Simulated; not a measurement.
**ZnO (P6_3mc): V_O, q = +1**

How does the lattice of ZnO (P6_3mc) respond to V_O at charge +1, and which states lie at the filling edge? The model is a cell of 72 host atoms with 1 O taken out.

Main program and level: unnamed code; plane-wave PAW DFT, r2SCAN; relaxation and single points of a defect supercell at fixed charge in a uniform background.

## (1) The starting structure

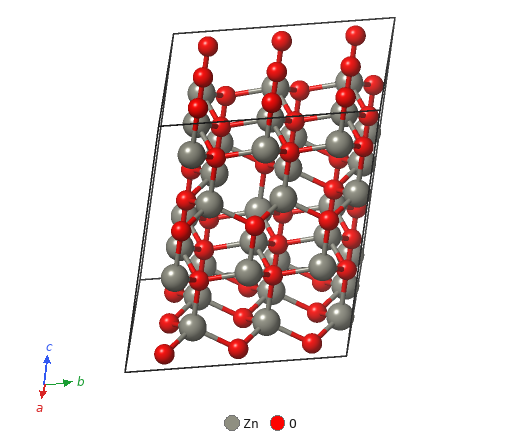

Start, viewed from a free direction; zinc grey, oxygen red. Some periodic images of atoms are drawn too.

The cell holds 71 atoms: 36 Zn and 35 O. Its edges and angles: a = 9.559 Å, b = 9.559 Å, c = 10.268 Å, α = 90.0°, β = 90.0°, γ = 120.0°. It derives from ZnO (space group P6_3mc). Nearest the centre at fractional (0.556, 0.444, 0.440): Zn30 at 1.94 Å, Zn61 at 1.94 Å, Zn37 at 1.94 Å, Zn33 at 1.95 Å, O28 at 3.16 Å, O59 at 3.16 Å, O35 at 3.16 Å, O32 at 3.16 Å. The cell carries charge +1.

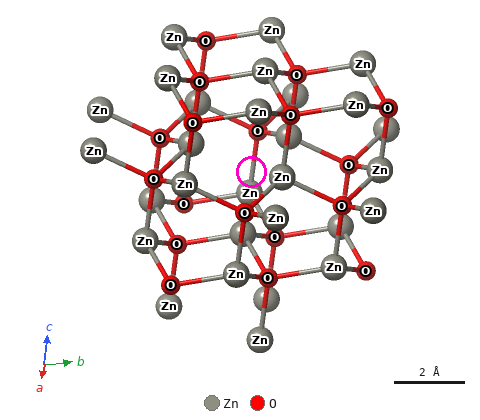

The atoms within 5 Å of the centre. A ring marks the centre wherever it is empty.

Known beforehand: the electronic dielectric constant, (5.30, 5.30, 5.34), and the static one, (10.07, 10.07, 10.93), from a response run on this crystal (DFPT, PBEsol) at that run's own cell.

The relaxed host is scaled by −1.5 % along all axes; the dielectric constants are those of the unstrained host.

The cell's shortest repeat is 9.6 Å.

The total moment is held at 1 μB.

## (2) Relaxing the atoms, r2SCAN

Random displacements of about 0.05 Å break the site symmetry at the start, so that the relaxation can reach a distorted minimum if there is one. Forces are taken at one point at (¼, ¼, ¼). The cell holds 1 electron fewer than the neutral one, with a uniform background that keeps it neutral on the whole. The electron count is odd, so at least one spin is unpaired; this run locks the moment at 1 μB.

Contents of qp1_M1.relax/input.yaml:

```yaml
crystal:
  lattice:
    - [9.55911618, 0.0, 0.0]
    - [-4.77955809, 8.27843745, 0.0]
    - [0.0, 0.0, 10.26805075]
  atoms:
    - { symbol: Zn, position: [0.22222222, 0.11111111, 0.25020876] }
    - { symbol: Zn, position: [0.11111111, 0.22222222, 0.00020876] }
    - { symbol: O, position: [0.22222222, 0.11111111, 0.43994624] }
    - { symbol: O, position: [0.11111111, 0.22222222, 0.18994624] }
    - { symbol: Zn, position: [0.22222222, 0.11111111, 0.75020876] }
    - { symbol: Zn, position: [0.11111111, 0.22222222, 0.50020876] }
    - { symbol: O, position: [0.22222222, 0.11111111, 0.93994624] }
    - { symbol: O, position: [0.11111111, 0.22222222, 0.68994624] }
    - { symbol: Zn, position: [0.22222222, 0.44444444, 0.25020876] }
    - { symbol: Zn, position: [0.11111111, 0.55555556, 0.00020876] }
    - { symbol: O, position: [0.22222222, 0.44444444, 0.43994624] }
    - { symbol: O, position: [0.11111111, 0.55555556, 0.18994624] }
    - { symbol: Zn, position: [0.22222222, 0.44444444, 0.75020876] }
    - { symbol: Zn, position: [0.11111111, 0.55555556, 0.50020876] }
    - { symbol: O, position: [0.22222222, 0.44444444, 0.93994624] }
    - { symbol: O, position: [0.11111111, 0.55555556, 0.68994624] }
    - { symbol: Zn, position: [0.22222222, 0.77777778, 0.25020876] }
    - { symbol: Zn, position: [0.11111111, 0.88888889, 0.00020876] }
    - { symbol: O, position: [0.22222222, 0.77777778, 0.43994624] }
    - { symbol: O, position: [0.11111111, 0.88888889, 0.18994624] }
    - { symbol: Zn, position: [0.22222222, 0.77777778, 0.75020876] }
    - { symbol: Zn, position: [0.11111111, 0.88888889, 0.50020876] }
    - { symbol: O, position: [0.22222222, 0.77777778, 0.93994624] }
    - { symbol: O, position: [0.11111111, 0.88888889, 0.68994624] }
    - { symbol: Zn, position: [0.55555556, 0.11111111, 0.25020876] }
    - { symbol: Zn, position: [0.44444444, 0.22222222, 0.00020876] }
    - { symbol: O, position: [0.55555556, 0.11111111, 0.43994624] }
    - { symbol: O, position: [0.44444444, 0.22222222, 0.18994624] }
    - { symbol: Zn, position: [0.55555556, 0.11111111, 0.75020876] }
    - { symbol: Zn, position: [0.44444444, 0.22222222, 0.50020876] }
    - { symbol: O, position: [0.55555556, 0.11111111, 0.93994624] }
    - { symbol: O, position: [0.44444444, 0.22222222, 0.68994624] }
    - { symbol: Zn, position: [0.55555556, 0.44444444, 0.25020876] }
    - { symbol: Zn, position: [0.44444444, 0.55555556, 0.00020876] }
    - { symbol: O, position: [0.44444444, 0.55555556, 0.18994624] }
    - { symbol: Zn, position: [0.55555556, 0.44444444, 0.75020876] }
    - { symbol: Zn, position: [0.44444444, 0.55555556, 0.50020876] }
    - { symbol: O, position: [0.55555556, 0.44444444, 0.93994624] }
    - { symbol: O, position: [0.44444444, 0.55555556, 0.68994624] }
    - { symbol: Zn, position: [0.55555556, 0.77777778, 0.25020876] }
    - { symbol: Zn, position: [0.44444444, 0.88888889, 0.00020876] }
    - { symbol: O, position: [0.55555556, 0.77777778, 0.43994624] }
    - { symbol: O, position: [0.44444444, 0.88888889, 0.18994624] }
    - { symbol: Zn, position: [0.55555556, 0.77777778, 0.75020876] }
    - { symbol: Zn, position: [0.44444444, 0.88888889, 0.50020876] }
    - { symbol: O, position: [0.55555556, 0.77777778, 0.93994624] }
    - { symbol: O, position: [0.44444444, 0.88888889, 0.68994624] }
    - { symbol: Zn, position: [0.88888889, 0.11111111, 0.25020876] }
    - { symbol: Zn, position: [0.77777778, 0.22222222, 0.00020876] }
    - { symbol: O, position: [0.88888889, 0.11111111, 0.43994624] }
    - { symbol: O, position: [0.77777778, 0.22222222, 0.18994624] }
    - { symbol: Zn, position: [0.88888889, 0.11111111, 0.75020876] }
    - { symbol: Zn, position: [0.77777778, 0.22222222, 0.50020876] }
    - { symbol: O, position: [0.88888889, 0.11111111, 0.93994624] }
    - { symbol: O, position: [0.77777778, 0.22222222, 0.68994624] }
    - { symbol: Zn, position: [0.88888889, 0.44444444, 0.25020876] }
    - { symbol: Zn, position: [0.77777778, 0.55555556, 0.00020876] }
    - { symbol: O, position: [0.88888889, 0.44444444, 0.43994624] }
    - { symbol: O, position: [0.77777778, 0.55555556, 0.18994624] }
    - { symbol: Zn, position: [0.88888889, 0.44444444, 0.75020876] }
    - { symbol: Zn, position: [0.77777778, 0.55555556, 0.50020876] }
    - { symbol: O, position: [0.88888889, 0.44444444, 0.93994624] }
    - { symbol: O, position: [0.77777778, 0.55555556, 0.68994624] }
    - { symbol: Zn, position: [0.88888889, 0.77777778, 0.25020876] }
    - { symbol: Zn, position: [0.77777778, 0.88888889, 0.00020876] }
    - { symbol: O, position: [0.88888889, 0.77777778, 0.43994624] }
    - { symbol: O, position: [0.77777778, 0.88888889, 0.18994624] }
    - { symbol: Zn, position: [0.88888889, 0.77777778, 0.75020876] }
    - { symbol: Zn, position: [0.77777778, 0.88888889, 0.50020876] }
    - { symbol: O, position: [0.88888889, 0.77777778, 0.93994624] }
    - { symbol: O, position: [0.77777778, 0.88888889, 0.68994624] }
  host:
    repeats: [3, 3, 2]
    atoms:
      - { symbol: Zn, position: [0.66666667, 0.33333333, 0.50041752] }
      - { symbol: Zn, position: [0.33333333, 0.66666667, 0.00041752] }
      - { symbol: O, position: [0.66666667, 0.33333333, 0.87989248] }
      - { symbol: O, position: [0.33333333, 0.66666667, 0.37989248] }
total_charge: 1
basis:
  ecutwfc: 500
  xc_grid: 2
hamiltonian:
  xc: r2scan
  pseudopotentials: { kind: paw, paw: { folder: soft_1 } }
kpoints:
  mp_grid: { grid: [1, 1, 1], shift: [0.25, 0.25, 0.25] }
magnetization:
  spin_polarized: true
  initial_magnetization: 1
  spin_locking: { lock_magnetization: hard }
scf:
  occupations: { method: fixed }
  max_iter: 60
output:
  forces: true
  charged_corrections:
    epsilon: [5.3, 5.3, 5.34]
    static_epsilon: [10.07, 10.07, 10.93]
    defect_position: [0.555556, 0.444444, 0.439946]
relax:
  f_tol: 0.02
  max_steps: 80
  random_displacement: { amplitude: 0.05, seed: 4400 }
checkpoint:
  write: "../qp1_M1.relax.run"
  compress: false
  write_wavefunctions: true
  write_every: 100000
```

Command:

```
$ dft run input.yaml --threads 4 --pin off --max-ram 15073MiB --backend cpu --events-out ev --progress --plain --runs-dir out
```

Numbers of over 12 decimals in the logs are rounded to 6 here.

What it wrote:

```text
[... repeated set-up lines and file paths are left out, and long positions are rounded to six places ...]
Warning: This run holds its total moment fixed (magnetization.spin_locking.lock_magnetization: hard) and mixes its density by anderson or broyden (scf.mixing.algorithm, typed or taken by auto). [...]
Engine: dft, aarch64-unknown-linux-gnu
Pseudopotentials: kind: paw
Pseudopotential: Zn, paw, valence charge 12, recommended cutoff 500 eV (meta_gga), soft_1/Zn.paw
Pseudopotential: O, paw, valence charge 6, recommended cutoff 500 eV (meta_gga), soft_1/O.paw
Functional definition: r2SCAN
  parameter k0 = 0.174
  parameter k1 = 0.065
  parameter a1 = 4.9479
  exchange = r2scan_x(k0 = k0, k1 = k1, a1 = a1)
  correlation = r2scan_c
Crystal: 71 atoms, lattice volume = 812.558 Å³
Basis set: ecut = 500 eV, 20719 PW (Γ), exchange–correlation on 144×144×150 points (8 copies of the dense FFT grid, shifted against one another)
Bands: 392, of which v1, the nominal top of the filled ones, is band 321 counted from 1 (320 counted from 0)
Symmetry: 1 space group operations
k-points: 1
Non-local potential: Zn, projectors of the file, l = 0: 2, l = 1: 2, l = 2: 3, l = 3: 1
Non-local potential: O, projectors of the file, l = 0: 2, l = 1: 2, l = 2: 1
PAW form: soft (Blöchl's): semilocal exchange-correlation on the pseudo side does not see the compensation charge
PAW frozen core: Zn, regenerated for the run's functional (the file was generated under x = pbe(κ = 0.804, μ = 0.219515), c = pbe(β = 0.066725))
PAW frozen core: O, regenerated for the run's functional (the file was generated under x = pbe(κ = 0.804, μ = 0.219515), c = pbe(β = 0.066725))
PAW one-centre angular grid: Zn, 590 points (default); XC on 160 Gauss nodes
PAW one-centre angular grid: O, 302 points (default); XC on 160 Gauss nodes
Initial density: superposition of atomic densities (chi_scale 0.1, normalization cell, long waves kept (reshape's long-wave potential 0.46 eV rms))
Starting moments: Σ|m| = 1 μB on 71 of 71 sites
Initial wavefunctions: pseudopotential atomic-orbital guess
Functional: x = r2scan, c = r2scan; τ floored in thin density (d = 2e-4 eV/Å³)
SCF iter   1: F=—  HF=-139673.557386 eV  |F-HF|=—  |Δ(HF+E_count)|=         —  Δρ=6.68e-2 (↑6.48e-2 ↓6.68e-2)  dr2=7.43e1  dr2_τ=4.29e-1  dr2_m=4.63e-2  M=1.000 μB ∫|m|=1.068 μB  β_m=1.20  ethr=3.10e-3  ⟨swp⟩=5.0  Hψ=3508  notcnv=0  defer=136
preconditioner: auto → Resta (q_TF=auto, 2.623 Å⁻¹)  ε∞=5.8  [insulator: Δε(μ)=0.547 eV  Ē_g=15.055 eV  n_scr=236 (ndim 8)  ℏωp=33.0 eV  f_vac=0.000  ε∞_Penn≈5.8]
spin=Collinear: Resta preconditioning applied to the charge; magnetization (m = ρ↑ − ρ↓) channel mixes plain (no charge-response kernel on spin).
SCF iter   2: F=—  HF=-139656.805699 eV  |F-HF|=—  |Δ(HF+E_count)|=    1.68e1  Δρ=3.49e-2 (↑3.49e-2 ↓3.46e-2)  dr2=2.38e1  dr2_τ=8.57e-2  dr2_m=1.33e-3  M=1.000 μB ∫|m|=1.157 μB  β_m=1.20  ethr=3.10e-3  ⟨swp⟩=2.0  Hψ=1435  notcnv=0  defer=135  κ⁻¹=1.0e0(r=1)
SCF iter   3: F=—  HF=-139653.846387 eV  |F-HF|=—  |Δ(HF+E_count)|=    2.96e0  Δρ=8.99e-3 (↑8.88e-3 ↓8.99e-3)  dr2=2.62e0  dr2_τ=1.41e-2  dr2_m=3.04e-3  M=1.000 μB ∫|m|=1.145 μB  β_m=1.20  ethr=3.10e-3  ⟨swp⟩=2.0  Hψ=1325  notcnv=0  defer=135  κ⁻¹=1.4e-2(r=2)
SCF iter   4: F=—  HF=-139653.367216 eV  |F-HF|=—  |Δ(HF+E_count)|=   4.79e-1  Δρ=4.68e-3 (↑4.65e-3 ↓4.68e-3)  dr2=5.44e-1  dr2_τ=6.66e-3  dr2_m=3.54e-3  M=1.000 μB ∫|m|=1.135 μB  β_m=1.20  ethr=4.08e-4  ⟨swp⟩=2.0  Hψ=1227  notcnv=0  defer=138  κ⁻¹=8.4e-3(r=3)
SCF iter   5: F=—  HF=-139653.782687 eV  |F-HF|=—  |Δ(HF+E_count)|=   4.15e-1  Δρ=3.98e-3 (↑3.98e-3 ↓3.94e-3)  dr2=2.15e-1  dr2_τ=1.58e-3  dr2_m=2.30e-4  M=1.000 μB ∫|m|=1.131 μB  β_m=1.20  ethr=8.49e-5  ⟨swp⟩=3.0  Hψ=1229  notcnv=0  defer=139  κ⁻¹=8.5e-4(r=4)
SCF iter   6: F=—  HF=-139653.862179 eV  |F-HF|=—  |Δ(HF+E_count)|=   7.95e-2  Δρ=1.27e-3 (↑1.13e-3 ↓1.27e-3)  dr2=2.96e-2  dr2_τ=2.46e-4  dr2_m=7.44e-4  M=1.000 μB ∫|m|=1.128 μB  β_m=1.20  ethr=3.35e-5  ⟨swp⟩=4.0  Hψ=1300  notcnv=0  defer=139  κ⁻¹=3.8e-4(r=5)
SCF iter   7: F=—  HF=-139653.841193 eV  |F-HF|=—  |Δ(HF+E_count)|=   2.10e-2  Δρ=5.76e-4 (↑5.76e-4 ↓5.68e-4)  dr2=6.47e-3  dr2_τ=5.45e-5  dr2_m=9.00e-6  M=1.000 μB ∫|m|=1.128 μB  β_m=1.20  ethr=4.62e-6  ⟨swp⟩=3.0  Hψ=1204  notcnv=0  defer=139  κ⁻¹=3.0e-5(r=6)
SCF iter   8: F=—  HF=-139653.842883 eV  |F-HF|=—  |Δ(HF+E_count)|=   1.69e-3  Δρ=3.54e-4 (↑3.53e-4 ↓3.54e-4)  dr2=1.25e-3  dr2_τ=1.52e-5  dr2_m=4.03e-6  M=1.000 μB ∫|m|=1.127 μB  β_m=1.20  ethr=1.01e-6  ⟨swp⟩=2.0  Hψ=1359  notcnv=0  defer=139  κ⁻¹=1.1e-5(r=7)
SCF iter   9: F=—  HF=-139653.853224 eV  |F-HF|=—  |Δ(HF+E_count)|=   1.03e-2  Δρ=4.43e-4 (↑4.43e-4 ↓4.41e-4)  dr2=2.89e-3  dr2_τ=8.12e-6  dr2_m=6.65e-7  M=1.000 μB ∫|m|=1.127 μB  β_m=1.20  ethr=1.95e-7  ⟨swp⟩=2.0  Hψ=1296  notcnv=0  defer=139  κ⁻¹=1.6e-6(r=8)
SCF iter  10: F=—  HF=-139653.851865 eV  |F-HF|=—  |Δ(HF+E_count)|=   1.36e-3  Δρ=2.03e-4 (↑2.00e-4 ↓2.03e-4)  dr2=7.31e-4  dr2_τ=1.87e-6  dr2_m=8.24e-8  M=1.000 μB ∫|m|=1.127 μB  β_m=1.20  ethr=1.95e-7  ⟨swp⟩=2.5  Hψ=1226  notcnv=0  defer=139  κ⁻¹=4.5e-7(r=8)
[...]
relax step   6: F+E_penalty+E_count = -139655.29172603 eV  Δ(F+E_penalty+E_count) = -1.400e-3 eV  max|allowed force component| = 1.119e-2 eV/Å  Δτ_max = 0.0148 Å  (9 SCF iters, accepted)
NSCF: frozen V_eff on 1 k-points
the band table was solved once a step of the walk had ended and its energy, with any forces and stress, was formed, with the checks that follow a solve (3089 applications of the Hamiltonian). They found nothing against the state; [...]
iter 1 solved again at ethr=4.51e-12 eV; its pass at ethr=3.10e-3 eV (dr2=2.89e-8 eV) is discarded
SCF iter   1: F=—  HF=-139655.291726 eV  |F-HF|=—  |Δ(HF+E_count)|=         —  Δρ=1.63e-6 (↑1.63e-6 ↓1.56e-6)  dr2=2.88e-8  dr2_τ=3.93e-10  dr2_m=4.75e-10  M=1.000 μB ∫|m|=1.114 μB  β_m=1.20  ethr=4.51e-12  ⟨swp⟩=2.0  Hψ=2816  notcnv=0
SCF iter   2: F=-139655.291726 eV  HF=-139655.291726 eV  |F-HF|=3.17e-8  |Δ(HF+E_count)|=   3.37e-8  Δρ=1.19e-6 (↑1.19e-6 ↓1.19e-6)  dr2=1.76e-8  dr2_τ=2.10e-10  dr2_m=6.40e-12  M=1.000 μB ∫|m|=1.114 μB  ethr=4.49e-12  ⟨swp⟩=2.5  Hψ=1434  notcnv=0
SCF 7 converged in 2 iterations: F = -139655.291726 eV  dr2 = 1.76e-8
NSCF: frozen V_eff on 1 k-points
the band table was solved once a step of the walk had ended and its energy, with any forces and stress, was formed, with the checks that follow a solve (2227 applications of the Hamiltonian). They found nothing against the state; [...]
SCF converged after 2 iterations
Stability not checked: this state was not tested for a lower state beside it, because the mixer in use, unlike msr1, does not test its closes by its own steps (another_mixer; see scf.mixing.algorithm and scf.lower_state_search)
Magnetization: 1.0000 μB (321.0000 up, 320.0000 down)
Absolute magnetization: 1.1290 μB (∫|ρ↑−ρ↓|, with the PAW one-centre terms)
Spin contamination: 0.0031 ħ² per cell (⟨S²⟩ above its minimum at these occupations)
Per-site moments (μB) at R_I (Å): [(0.000931586, 0.797006), (0.000325017, 0.799236), (0.039985, 0.793043), [... 68 left out ...]
Free energy (F): -139655.291726 eV
Harris-Foulkes:  -139655.291726 eV  (|F-HF|=3.17e-8)
Internal energy: -139655.291726 eV  (E = F + TS)
E sigma→0 (E₀):  -139655.291726 eV
Fermi energy:    7.722197 (↑ 7.722197, ↓ 7.306952) eV
--- Per-component energies (eV) ---
  E_band       = 1138.447198
  E_kinetic    = 11202.388618
  E_local      = -78813.866313  (includes V_loc(G=0)·N_el)
  E_nonlocal   = 31752.201857
  E_hartree    = 29741.793551
  E_xc         = -4979.099228
  E_vxc        = -5390.028007  (∫ρ·V_xc dr)
  E_paw        = -74836.873417  (= ΣΔE_a)
  E_vpaw       = -17411.945859  (= ΣTr[D̂ρ^β])
  E_aug_tail   = 0.011754  (compensation charges beyond the density's cutoff)
  E_vtau       = 316.104897  (kinetic-family band-sum trace: ∫τ·v_τ [+ j·A + Jᵃ·Aᵃ] dr)
  E_ewald      = -53714.156402
  E_core_change = -7.692147  (= ΣΔE_core)
  E_smearing   = -0.000000  (= −TS)
  E_closure    = -0.000000  (closes the sum)
  E_deformation_potential = 14.662808  (in the stress; not in F)
  Σ components = -139655.291726   (vs F -139655.291726, Δ=0.00e0)
--- Forces (eV/Å), atoms counted from 1 ---
  atom   1  Zn    -0.00389092    -0.00433253     0.00043721
  atom   2  Zn    -0.00181590     0.00132603     0.00228448
  [... 25 atoms left out ...]
  atom  28  O      0.00051741     0.00006550     0.00062451
  [... 1 atom left out ...]
  atom  30  Zn    -0.00466901     0.00826179    -0.00278188
  [... 1 atom left out ...]
  atom  32  O      0.00276629     0.00009896    -0.00227590
  atom  33  Zn    -0.00082543    -0.00157676     0.00505268
  [... 1 atom left out ...]
  atom  35  O     -0.00002319     0.00113671    -0.00198754
  [... 1 atom left out ...]
  atom  37  Zn    -0.00318485    -0.00248194     0.00056905
  [... 1 atom left out ...]
  atom  39  O      0.00057971     0.00149085    -0.00759033
  [... 19 atoms left out ...]
  atom  59  O      0.00154178    -0.00095157    -0.00258459
  [... 1 atom left out ...]
  atom  61  Zn     0.01119452     0.00604522    -0.00188502
  [... 1 atom left out ...]
  atom  63  O     -0.00235890     0.00007249    -0.00831257
  [... 8 atoms left out ...]
  max |Σ_I F_I| component: 9.39e-3 eV/Å
--- Charged-cell corrections in eV (Makov–Payne, q = +1.000 e, ε = [10.070, 10.070, 10.930]) ---
  F (periodic)     = -139655.291726  (uncorrected; the corrections below are reported, never added to it)
  E_corr1          = +0.212499  (monopole, q²α_M/2ε̄L, of the cell on which ε is isotropic)
  F Makov-Payne    = -139655.079227  (F + E_corr1; no measured alignment; for a localised charge, not one spread in a band: unchecked)
  no potential alignment in this run, which stands beside a crystal: run the host's input off dft write-host-input, and read the two finished runs by dft place-levels (neither reads a slab, a wire or a sheet, whose cell leaves a vacuum)
--- Band table (eV) ---
  k-point 0 ↑: bands = ["-11.8518", "-11.7317", "-11.7104", "-11.6622", [... 384 left out ...] "18.3464", "18.4660", "18.5506", "18.6450"]
  k-point 0 ↓: bands = ["-11.8210", "-11.6938", "-11.6838", "-11.6307", [... 384 left out ...] "18.3777", "18.4855", "18.5723", "18.6511"]
--- Relaxed structure (6 steps of the walk, 5 accepted, 0 SCFs on fresh bases) ---
  F+E_penalty+E_count = -139655.29172603 eV   max|allowed force component| = 1.119e-2 eV/Å
  atoms:
    - { symbol: Zn, position: [0.220197, 0.110189, 0.249301] }
    - { symbol: Zn, position: [0.110806, 0.222843, -0.001316] }
    [... 25 atoms left out ...]
    - { symbol: O, position: [0.446487, 0.226608, 0.197162] }
    [... 1 atom left out ...]
    - { symbol: Zn, position: [0.445555, 0.225389, 0.498391] }
    [... 1 atom left out ...]
    - { symbol: O, position: [0.445948, 0.225796, 0.685661] }
    - { symbol: Zn, position: [0.555455, 0.444704, 0.260891] }
    [... 1 atom left out ...]
    - { symbol: O, position: [0.446459, 0.553671, 0.196841] }
    [... 1 atom left out ...]
    - { symbol: Zn, position: [0.446406, 0.553928, 0.498236] }
    [... 1 atom left out ...]
    - { symbol: O, position: [0.446035, 0.553867, 0.685645] }
    [... 19 atoms left out ...]
    - { symbol: O, position: [0.773540, 0.553520, 0.197215] }
    [... 1 atom left out ...]
    - { symbol: Zn, position: [0.773084, 0.553775, 0.498072] }
    [... 1 atom left out ...]
    - { symbol: O, position: [0.774082, 0.553975, 0.685487] }
    [... 8 atoms left out ...]
```

The job ended after 8.4 min (4 threads of Arm Neoverse V2, shared host; peak memory 4.8 GiB).

[end of part 1 of 2]

[Logs are printed without paths, hosts, clocks, repeated set-up lines and the standing remarks that a program may print on its own settings, such as how far it seeks lower states.]

[Hosts, paths, dates, database ids (printed as entryN), source tags and the programs' standing remarks are cut or masked in the printed files.]

[A defect's name tells the site on which it was built; relaxed atoms can leave that site.]

[For some hosts the program warned that the k-mesh of the response run may be too coarse for force constants and the static dielectric constant; such warnings are not shown here.]
